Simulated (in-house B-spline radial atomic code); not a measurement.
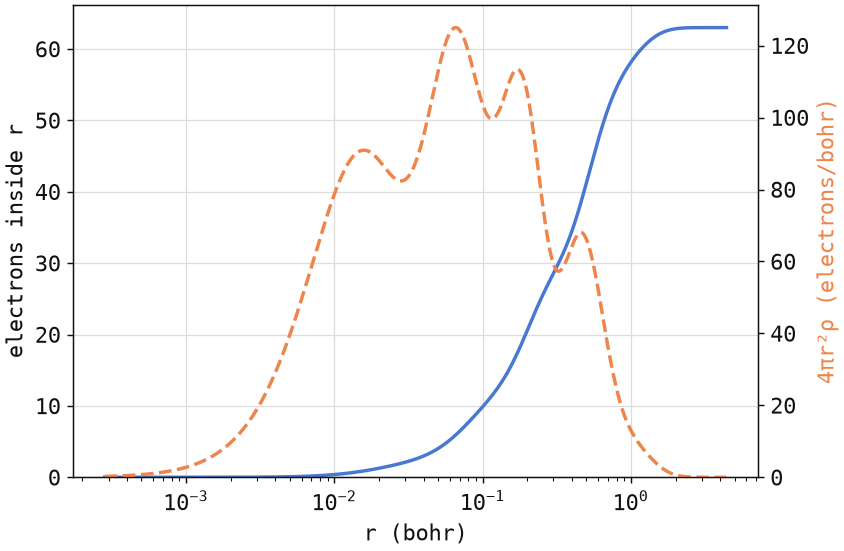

Lu⁸⁺ (Z = 71, 63 electrons) in the configuration [Kr] 4d10 4f13 5s2 5p2 (high spin). Theory: non-relativistic PBE0, spin-polarised, spherical density, exact exchange averaged over the configuration, point nucleus, basis-set limit (computed with an in-house B-spline radial code).

```
Z = 71
electrons = 63.0
configuration = [Kr] 4d10 4f13 5s2 5p2
hamiltonian = nr
method = pbe0
spin_polarised = True
exact_exchange = averaged over the configuration
```

Launched within a batch that task.json describes:
```bash
python run_scf.py task.json out
```

The plot shows the number of electrons inside radius r (solid) and the radial density 4πr²ρ (dashed).

> What does the plot show?

The count levels off at 63 electrons. Half of them lie within 0.350 bohr, 90 % within 0.901 bohr and 99 % within 1.65 bohr. The radial density has minima at 0.028, 0.11 and 0.32 bohr, where the count stands at 1.9, 11.4 and 30.0; these part the shells that the density resolves.

The calculation behind this took 0.7 s of wall time on one thread (processor not recorded).
